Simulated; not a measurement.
# Single-point calculation, with input and output: Fe5Co3

The run: single-point calculation of Fe5Co3 (8 atoms in the cell). Method and program: DFT PBE, scalar-relativistic, plane waves, PAW, spin-polarised.

The structure derives from a Materials Project entry. Figures and captions count atoms from 1; the log counts them from 0 in places.

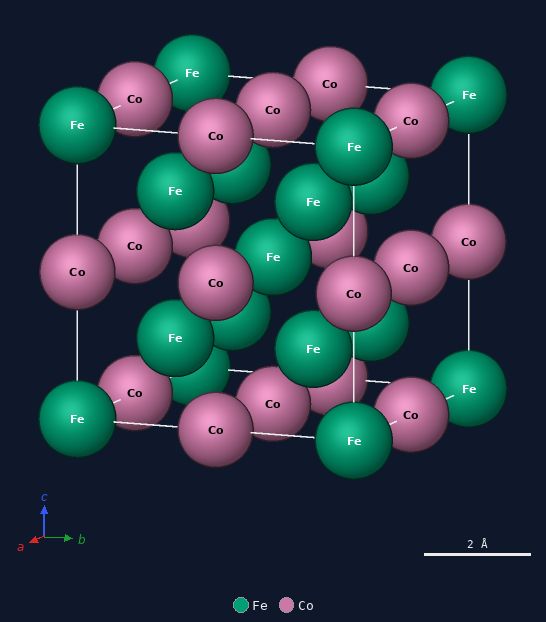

The input geometry (spheres-only view of the cell 2 times as large as that of the calculation, set on its symmetry axes, seen slightly off an axis). An atom can appear more than once, as a periodic image.

Input:
```yaml
crystal:
  lattice:
    - [-2.8470688564, 2.8470688564, 2.8470688564]
    - [2.8470688564, -2.8470688564, 2.8470688564]
    - [2.8470688564, 2.8470688564, -2.8470688564]
  atoms:
    - { symbol: Fe, position: [0.0, 0.0, 0.0], spin: 2.7 }
    - { symbol: Fe, position: [0.0, 0.0, 0.5], spin: 3.02 }
    - { symbol: Fe, position: [0.0, 0.5, 0.0], spin: 3.02 }
    - { symbol: Fe, position: [0.5, 0.0, 0.0], spin: 3.02 }
    - { symbol: Fe, position: [0.5, 0.5, 0.5], spin: 3.02 }
    - { symbol: Co, position: [0.0, 0.5, 0.5], spin: 2.0 }
    - { symbol: Co, position: [0.5, 0.5, 0.0], spin: 2.0 }
    - { symbol: Co, position: [0.5, 0.0, 0.5], spin: 2.0 }
basis:
  ecutwfc: 420
kpoints:
  mp_grid: { grid: [8, 8, 8] }
hamiltonian:
  xc: pbe
scf:
  occupations: { method: gaussian, width: 0.15 }
output:
  forces: true
  stress: true
  eigenvalues: true
  populations: true
magnetization:
  spin_polarized: true
```

Run as:
```bash
dft run input.yaml --threads 2 --pin off --max-ram 5120MiB --backend cpu --events-out ev --progress --plain --runs-dir out
```

What the program printed:
```
Engine: dft, x86_64-unknown-linux-gnu
Pseudopotentials: kind: paw
Pseudopotential: Fe, paw, valence charge 16, recommended cutoff 420 eV (normal), Fe.paw
Pseudopotential: Co, paw, valence charge 17, recommended cutoff 420 eV (normal), Co.paw
Functional definition: PBE
  parameter kappa = 0.804
  parameter beta = 0.06672455060314922
  exchange = pbe_x(kappa = kappa, mu = beta*pi^2/3)
  correlation = pbe_c(beta = beta)
Crystal: 8 atoms, lattice volume = 92.311 Å³
Basis set: ecut = 420 eV, 1865 PW (Γ), exchange–correlation on 72×72×72 points (8 copies of the dense FFT grid, shifted against one another)
Bands: 92, of which v1, the nominal top of the filled ones, is band 66 counted from 1 (65 counted from 0)
Symmetry: 48 space group operations
Space group: Im-3m (ITA 229), of the structure as read, at distance tolerance 4.5e-5 Å
Magnetic group: BNS 229.140 (UNI 1642), of the structure as read, at distance tolerance 4.5e-5 Å
k-points: 29 of 512
Non-local potential: Fe, projectors of the file, l = 0: 3, l = 1: 2, l = 2: 3, l = 3: 1
Non-local potential: Co, projectors of the file, l = 0: 3, l = 1: 2, l = 2: 3, l = 3: 1
PAW form: soft (Blöchl's): semilocal exchange-correlation on the pseudo side does not see the compensation charge
PAW one-centre angular grid: Fe, 590 points (default); XC on 64 Gauss nodes
PAW one-centre angular grid: Co, 590 points (default); XC on 64 Gauss nodes
Initial density: superposition of atomic densities (chi_scale 0.1, normalization cell)
Starting moments: Σ|m| = 20.78 μB on 8 of 8 sites
Initial wavefunctions: pseudopotential atomic-orbital guess
Functional: x = pbe(κ = 0.804, μ = 0.2195149727645171), c = pbe(β = 0.06672455060314922)
SCF iter   1: F=—  HF=-37779.986335 eV  |F-HF|=—  |Δ(HF+E_count)|=         —  Δρ=8.08e-2 (↑5.12e-2 ↓8.08e-2)  dr2=8.45e0  dr2_m=8.01e-1  M=18.597 μB ∫|m|=18.937 μB  β_m=0.30  ethr=3.10e-3  ⟨swp⟩=4.8  Hψ=16200  notcnv=0  defer=134
Mixer restart at iter 1: flushing history
preconditioner: auto → Kerker (q_TF=auto, 2.892 Å⁻¹)  [metal: Δε(μ)=0.024 eV  Ē_g=8.433 eV  σ=0.150 eV  W_gap=0.09  n_scr=42 (ndim 8)  ℏωp=31.6 eV  f_vac=0.000  D(μ)=4.18/eV (n_scr^D=42)]
spin=Collinear: Kerker preconditioning applied to the charge; magnetization (m = ρ↑ − ρ↓) channel mixes plain (no charge-response kernel on spin).
SCF iter   2: F=—  HF=-37777.458190 eV  |F-HF|=—  |Δ(HF+E_count)|=    2.53e0  Δρ=4.02e-2 (↑1.41e-2 ↓4.02e-2)  dr2=9.93e-1  dr2_m=4.47e-1  M=18.783 μB ∫|m|=19.300 μB  β_m=0.38  ethr=3.10e-3  ⟨swp⟩=2.3  Hψ=8420  notcnv=0  defer=648
SCF iter   3: F=—  HF=-37779.370465 eV  |F-HF|=—  |Δ(HF+E_count)|=    1.91e0  Δρ=1.69e-2 (↑1.56e-2 ↓1.69e-2)  dr2=9.17e-2  dr2_m=1.69e-1  M=18.661 μB ∫|m|=19.413 μB  β_m=0.60  ethr=7.58e-4  ⟨swp⟩=2.2  Hψ=7087  notcnv=0  defer=648
SCF iter   4: F=—  HF=-37781.149291 eV  |F-HF|=—  |Δ(HF+E_count)|=    1.78e0  Δρ=1.30e-2 (↑1.30e-2 ↓1.25e-2)  dr2=2.98e-1  dr2_m=2.92e-2  M=18.475 μB ∫|m|=19.456 μB  β_m=0.69  ethr=7.00e-5  ⟨swp⟩=2.0  Hψ=10402  notcnv=0  defer=661
SCF iter   5: F=—  HF=-37781.394840 eV  |F-HF|=—  |Δ(HF+E_count)|=   2.46e-1  Δρ=9.46e-3 (↑9.46e-3 ↓3.92e-3)  dr2=9.92e-2  dr2_m=1.01e-2  M=18.415 μB ∫|m|=19.477 μB  β_m=0.66  ethr=7.00e-5  ⟨swp⟩=2.0  Hψ=10383  notcnv=0  defer=671
SCF iter   6: F=—  HF=-37781.420312 eV  |F-HF|=—  |Δ(HF+E_count)|=   2.55e-2  Δρ=1.76e-3 (↑1.59e-3 ↓1.76e-3)  dr2=3.47e-3  dr2_m=1.03e-3  M=18.367 μB ∫|m|=19.462 μB  β_m=0.83  ethr=7.00e-5  ⟨swp⟩=2.1  Hψ=8399  notcnv=0  defer=671
SCF iter   7: F=—  HF=-37781.423766 eV  |F-HF|=—  |Δ(HF+E_count)|=   3.45e-3  Δρ=1.43e-3 (↑9.22e-4 ↓1.43e-3)  dr2=2.59e-3  dr2_m=5.17e-4  M=18.360 μB ∫|m|=19.479 μB  β_m=0.78  ethr=2.65e-6  ⟨swp⟩=2.0  Hψ=9379  notcnv=0  defer=671
SCF iter   8: F=—  HF=-37781.423541 eV  |F-HF|=—  |Δ(HF+E_count)|=   2.25e-4  Δρ=5.62e-4 (↑2.97e-4 ↓5.62e-4)  dr2=4.97e-4  dr2_m=6.22e-5  M=18.358 μB ∫|m|=19.478 μB  β_m=0.89  ethr=1.97e-6  ⟨swp⟩=2.0  Hψ=7420  notcnv=0  defer=671
SCF iter   9: F=—  HF=-37781.423563 eV  |F-HF|=—  |Δ(HF+E_count)|=   2.18e-5  Δρ=5.17e-4 (↑5.17e-4 ↓4.98e-4)  dr2=5.43e-4  dr2_m=2.27e-5  M=18.357 μB ∫|m|=19.478 μB  β_m=0.78  ethr=3.79e-7  ⟨swp⟩=2.0  Hψ=7757  notcnv=0  defer=671
SCF iter  10: F=—  HF=-37781.423557 eV  |F-HF|=—  |Δ(HF+E_count)|=   5.61e-6  Δρ=1.55e-4 (↑9.20e-5 ↓1.55e-4)  dr2=3.27e-5  dr2_m=1.86e-6  M=18.356 μB ∫|m|=19.477 μB  β_m=0.89  ethr=3.79e-7  ⟨swp⟩=2.0  Hψ=7447  notcnv=0  defer=671
SCF iter  11: F=—  HF=-37781.423558 eV  |F-HF|=—  |Δ(HF+E_count)|=   4.51e-7  Δρ=6.05e-5 (↑6.05e-5 ↓5.44e-5)  dr2=6.31e-6  dr2_m=2.58e-7  M=18.356 μB ∫|m|=19.477 μB  β_m=0.80  ethr=2.50e-8  ⟨swp⟩=2.0  Hψ=9116  notcnv=0  defer=671
SCF iter  12: F=—  HF=-37781.423557 eV  |F-HF|=—  |Δ(HF+E_count)|=   2.32e-7  Δρ=2.14e-5 (↑2.14e-5 ↓1.65e-5)  dr2=8.06e-7  dr2_m=1.26e-8  M=18.356 μB ∫|m|=19.477 μB  β_m=0.72  ethr=4.82e-9  ⟨swp⟩=2.5  Hψ=8910  notcnv=0  defer=671
SCF iter  13: F=—  HF=-37781.423557 eV  |F-HF|=—  |Δ(HF+E_count)|=   6.79e-8  Δρ=1.03e-5 (↑6.75e-6 ↓1.03e-5)  dr2=2.01e-7  dr2_m=1.09e-8  M=18.356 μB ∫|m|=19.477 μB  β_m=0.86  ethr=6.15e-10  ⟨swp⟩=2.0  Hψ=6913  notcnv=0  defer=671
SCF iter  14: F=—  HF=-37781.423557 eV  |F-HF|=—  |Δ(HF+E_count)|=   1.49e-8  Δρ=3.15e-6 (↑1.64e-6 ↓3.15e-6)  dr2=1.64e-8  dr2_m=1.09e-9  M=18.356 μB ∫|m|=19.477 μB  β_m=0.93  ethr=1.53e-10  ⟨swp⟩=2.0  Hψ=6535  notcnv=0  defer=671
SCF iter  15: F=-37781.423557 eV  HF=-37781.423557 eV  |F-HF|=4.47e-8  |Δ(HF+E_count)|=  6.04e-10  Δρ=5.26e-6 (↑1.88e-6 ↓5.26e-6)  dr2=4.84e-8  dr2_m=2.64e-9  M=18.356 μB ∫|m|=19.477 μB  ethr=1.25e-11  ⟨swp⟩=8.1  Hψ=23618  notcnv=0
SCF 1 converged in 15 iterations: F = -37781.423557 eV  dr2 = 4.84e-8
  greatest PAW one-centre occupation: 1.002 electrons in one spin orbital (limit 2), on the Fe atom at site 0 (counted from 0), in its partial waves of l = 1
```

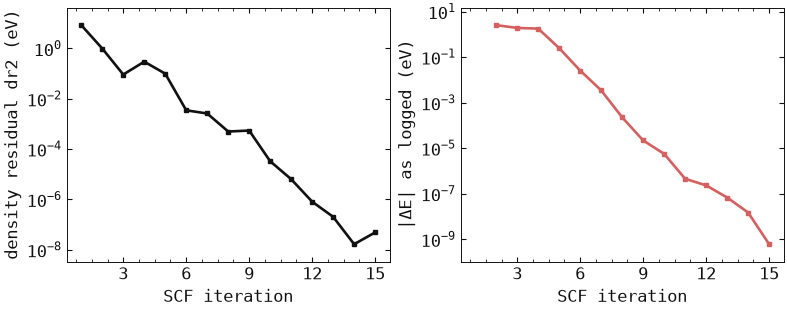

Convergence of the self-consistent field: density residual dr2 and size of the energy change against the SCF iteration. The residual falls unevenly and jumps up by a factor of two or more 2 times on the way down.

```
SCF converged after 15 iterations
Magnetization: 18.3558 μB (74.6779 up, 56.3221 down)
Absolute magnetization: 19.4793 μB (∫|ρ↑−ρ↓|, with the PAW one-centre terms)
Spin contamination: 0.3509 ħ² per cell (⟨S²⟩ above its minimum at these occupations)
Per-site moments (μB) at R_I (Å): [(2.4289634352016556, 1.0170740068359378), (2.734952615222083, 1.0170740068359378), (2.7349526152220838, 1.0170740068359378), (2.7349526152220838, 1.0170740068359378), (2.7349526152220824, 1.0170740068359378), (1.8105949330832465, 1.0170740068359378), (1.8105949330832467, 1.0170740068359378), (1.8105949330832474, 1.0170740068359378)]
Free energy (F): -37781.423557 eV
Harris-Foulkes:  -37781.423557 eV  (|F-HF|=4.47e-8)
Internal energy: -37781.391098 eV  (E = F + TS)
E sigma→0 (E₀):  -37781.407328 eV
Entropy (-TS):   -0.032459 eV (-4.057 meV/atom)
Fermi energy:    18.251913 eV
--- Per-component energies (eV) ---
  E_band       = -1879.183308
  E_kinetic    = 3101.925894
  E_local      = -19193.461749  (includes V_loc(G=0)·N_el)
  E_nonlocal   = 2462.335897
  E_hartree    = 8042.299740
  E_xc         = -1063.544233
  E_vxc        = -1370.582586  (∫ρ·V_xc dr)
  E_paw        = -11380.569813  (= ΣΔE_a)
  E_vpaw       = -2963.998232  (= ΣTr[D̂ρ^β])
  E_aug_tail   = 0.003528  (compensation charges beyond the density's cutoff)
  E_ewald      = -19750.380361
  E_smearing   = -0.032459  (= −TS)
  E_closure    = 0.000000  (closes the sum)
  Σ components = -37781.423557   (vs F -37781.423557, Δ=0.00e0)
--- Forces (eV/Å), atoms counted from 1 ---
  atom   1  Fe    -0.00000000    -0.00000000     0.00000000
  atom   2  Fe     0.00000000    -0.00000000    -0.00000000
  atom   3  Fe     0.00000000    -0.00000000     0.00000000
  atom   4  Fe     0.00000000    -0.00000000    -0.00000000
  atom   5  Fe     0.00000000    -0.00000000     0.00000000
  atom   6  Co     0.00000000    -0.00000000     0.00000000
  atom   7  Co     0.00000000     0.00000000     0.00000000
  atom   8  Co     0.00000000    -0.00000000     0.00000000
  max |Σ_I F_I| component: 4.12e-28 eV/Å
--- Stress (GPa, compression-positive) ---
       -0.231619      -0.000000      -0.000000
       -0.000000      -0.231619       0.000000
        0.000000      -0.000000      -0.231619
  P = ⅓ Tr σ = -0.2316 GPa (-2.316 kbar)
--- Band table (eV; the first three rows and the last of 58) ---
  k-point 0 ↑: bands = ["-78.1090", "-78.1045", "-78.1045", "-70.5005", "-70.4894", "-70.4894", "-70.4894", "-69.8647", "-41.3983", "-41.3983", "-41.3983", "-41.3578", "-41.3578", "-41.3578", "-41.3340", "-41.3340", "-41.3340", "-36.5941", "-36.5941", "-36.5941", "-36.5720", "-36.5720", "-36.5720", "-36.5367", "-36.5367", "-36.4862", "-36.4862", "-36.4862", "-36.4133", "-35.8789", "-35.8789", "-35.8789", "9.3198", "12.7855", "12.7855", "12.8773", "12.9674", "12.9674", "12.9674", "13.0067", "13.0067", "14.3136", "14.3136", "14.3136", "14.3920", "14.3920", "14.3920", "15.3603", "15.3603", "15.3603", "16.3437", "16.3437", "16.3917", "16.4109", "16.4193", "16.4193", "16.5873", "16.5873", "16.5873", "16.7004", "16.7004", "16.7004", "16.9824", "16.9824", "17.5486", "17.5486", "17.5486", "17.7489", "17.7489", "17.7489", "18.0646", "18.0646", "18.0646", "18.1371", "18.1371", "18.1371", "18.2617", "18.2617", "18.2617", "24.4436", "24.4436", "24.7053", "24.7053", "24.7053", "24.7837", "27.4018", "27.4018", "27.4018", "33.0437", "33.0437", "35.7708", "35.7708"]
  k-point 1 ↑: bands = ["-78.1088", "-78.1045", "-78.1044", "-70.5001", "-70.4897", "-70.4894", "-70.4894", "-69.8648", "-41.3980", "-41.3967", "-41.3964", "-41.3592", "-41.3589", "-41.3576", "-41.3339", "-41.3339", "-41.3339", "-36.5938", "-36.5934", "-36.5921", "-36.5718", "-36.5717", "-36.5700", "-36.5391", "-36.5377", "-36.4875", "-36.4831", "-36.4828", "-36.4150", "-35.8847", "-35.8817", "-35.8789", "9.4791", "12.8269", "12.8600", "12.9380", "13.0192", "13.0423", "13.0423", "13.0720", "13.0742", "14.3359", "14.3434", "14.3591", "14.4144", "14.4225", "14.4648", "15.3205", "15.3571", "15.4403", "16.0865", "16.2625", "16.3084", "16.3341", "16.3470", "16.3852", "16.4655", "16.4744", "16.5285", "16.5308", "16.5770", "16.6005", "16.8461", "16.8699", "17.2774", "17.3081", "17.3269", "17.3423", "17.4453", "17.5232", "17.5803", "17.6721", "17.8443", "17.9140", "18.6993", "18.8016", "18.8131", "18.8463", "18.8506", "24.6049", "24.7249", "24.9659", "24.9724", "24.9866", "25.5749", "26.8214", "27.0637", "27.6940", "33.2971", "33.7682", "34.9721", "35.0975"]
  k-point 2 ↑: bands = ["-78.1083", "-78.1049", "-78.1044", "-70.4987", "-70.4908", "-70.4894", "-70.4894", "-69.8651", "-41.3972", "-41.3920", "-41.3913", "-41.3634", "-41.3625", "-41.3573", "-41.3335", "-41.3335", "-41.3334", "-36.5928", "-36.5921", "-36.5864", "-36.5720", "-36.5710", "-36.5648", "-36.5458", "-36.5408", "-36.4909", "-36.4745", "-36.4735", "-36.4203", "-35.8990", "-35.8884", "-35.8790", "9.9450", "12.7697", "13.0746", "13.1332", "13.2147", "13.2579", "13.2582", "13.2605", "13.2761", "14.3852", "14.4167", "14.4327", "14.4594", "14.5098", "14.7261", "15.2091", "15.3301", "15.3590", "15.6715", "15.8314", "15.8341", "15.8364", "15.8914", "16.1753", "16.2766", "16.3207", "16.3380", "16.4815", "16.5264", "16.5542", "16.5749", "16.6261", "16.7287", "16.9260", "16.9820", "17.0690", "17.0766", "17.0862", "17.2813", "17.5106", "17.5919", "17.8887", "19.2575", "19.3543", "19.4043", "19.4272", "19.9565", "24.7232", "25.5352", "25.5851", "25.7541", "25.7792", "25.8258", "26.3643", "27.6697", "28.5056", "32.9347", "33.1229", "33.1841", "33.2308"]
  k-point 28 ↓: bands = ["-75.8708", "-75.8708", "-75.8661", "-67.2799", "-67.2799", "-67.2799", "-67.2690", "-67.0093", "-39.2108", "-39.2108", "-39.2108", "-39.1685", "-39.1685", "-39.1685", "-39.1628", "-39.1628", "-39.1628", "-33.4416", "-33.4416", "-33.4212", "-33.4212", "-33.4212", "-33.4196", "-33.3651", "-33.3651", "-33.3651", "-33.3489", "-33.3489", "-33.3489", "-33.1341", "-33.1341", "-33.1341", "13.5332", "13.5332", "13.7288", "13.7288", "13.7288", "13.7689", "15.8032", "15.8032", "15.8032", "16.1375", "16.1375", "16.1375", "16.6702", "16.9121", "16.9121", "17.2077", "17.2077", "17.2077", "17.2506", "17.2506", "17.2506", "17.5149", "17.5149", "17.5149", "18.0812", "18.0812", "18.0812", "18.0862", "18.0862", "18.0862", "18.5157", "18.5157", "18.5157", "19.0361", "19.0648", "19.0648", "19.1479", "19.1479", "19.6404", "19.9659", "19.9659", "20.2087", "20.2087", "20.5213", "20.5213", "20.5213", "26.8877", "26.8877", "26.8877", "27.1269", "27.1269", "27.1269", "28.2223", "29.2990", "34.7348", "34.7348", "34.7348", "34.9794", "34.9794", "34.9794"]
--- Löwdin populations: 8 sites ---
  site symbol       q [e]    m [muB]
     0     Fe     15.8442     2.4917
     1     Fe     15.7439     2.7842
     2     Fe     15.7439     2.7842
     3     Fe     15.7439     2.7842
     4     Fe     15.7439     2.7842
     5     Co     16.7543     1.7885
     6     Co     16.7543     1.7885
     7     Co     16.7543     1.7885
  spilling = 0.014636 (of n_electrons = 131.000000)
```

File populations.tsv:
```
# site	symbol	l	j	q_up	q_dn
# orbitals = lowdin
# n_electrons = 131.000000
# spilling = 0.014636
0	Fe	0_3S	-	0.993155	0.993350
0	Fe	0_4S	-	0.460723	0.484599
0	Fe	1_3P	-	2.998474	2.997717
0	Fe	2_3D	-	4.715616	2.200558
1	Fe	0_3S	-	0.993478	0.993934
1	Fe	0_4S	-	0.463753	0.490801
1	Fe	1_3P	-	2.998633	2.998400
1	Fe	2_3D	-	4.808174	1.996682
2	Fe	0_3S	-	0.993478	0.993934
2	Fe	0_4S	-	0.463753	0.490801
2	Fe	1_3P	-	2.998633	2.998400
2	Fe	2_3D	-	4.808174	1.996682
3	Fe	0_3S	-	0.993478	0.993934
3	Fe	0_4S	-	0.463753	0.490801
3	Fe	1_3P	-	2.998633	2.998400
3	Fe	2_3D	-	4.808174	1.996682
4	Fe	0_3S	-	0.993478	0.993934
4	Fe	0_4S	-	0.463753	0.490801
4	Fe	1_3P	-	2.998633	2.998400
4	Fe	2_3D	-	4.808174	1.996682
5	Co	0_3S	-	0.993694	0.993764
5	Co	0_4S	-	0.458131	0.497395
5	Co	1_3P	-	2.998835	2.998280
5	Co	2_3D	-	4.820742	2.993505
6	Co	0_3S	-	0.993694	0.993764
6	Co	0_4S	-	0.458131	0.497395
6	Co	1_3P	-	2.998835	2.998280
6	Co	2_3D	-	4.820742	2.993505
7	Co	0_3S	-	0.993694	0.993764
7	Co	0_4S	-	0.458131	0.497395
7	Co	1_3P	-	2.998835	2.998280
7	Co	2_3D	-	4.820742	2.993505
```

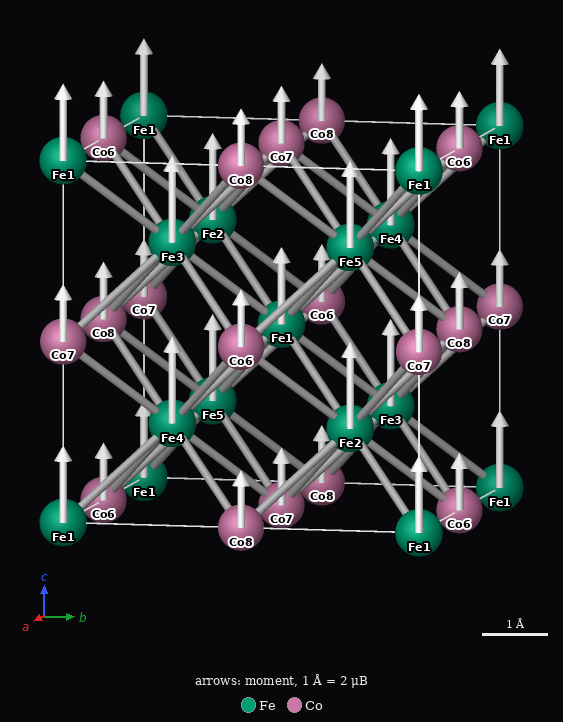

Magnetic moments of the sites as white arrows (ball-and-stick view of the cell 2 times as large as that of the calculation, set on its symmetry axes, seen slightly off an axis; atoms are numbered from 1 in the order of the input); small moments hardly show. The run is collinear, so the axis drawn is arbitrary. Site moments: Fe2, Fe3, Fe4, Fe5 (2.73 μB); Fe1 (2.43 μB); all 3 Co atoms (1.81 μB). They are counted near the atoms and needn't add up to the moment of the cell.

Key numbers:

```csv
quantity,value
outcome,converged
space group (tolerance 0.01 Å),Im-3m (229)
electrons treated,131
free energy,−37781.4236 eV
Fermi energy,18.252 eV
gap on the k-point mesh,none (metallic)
net moment of the cell,18.36 μB
integrated absolute moment,19.48 μB
pressure,−0.23 GPa
largest force (length of the vector),under 0.001 eV/Å
hardware,"2 threads of Intel Xeon (Sapphire Rapids), 32 GiB of memory available, shared host"
wall time,23 s (CPU time 44 s)
peak memory,0.75 GiB
```
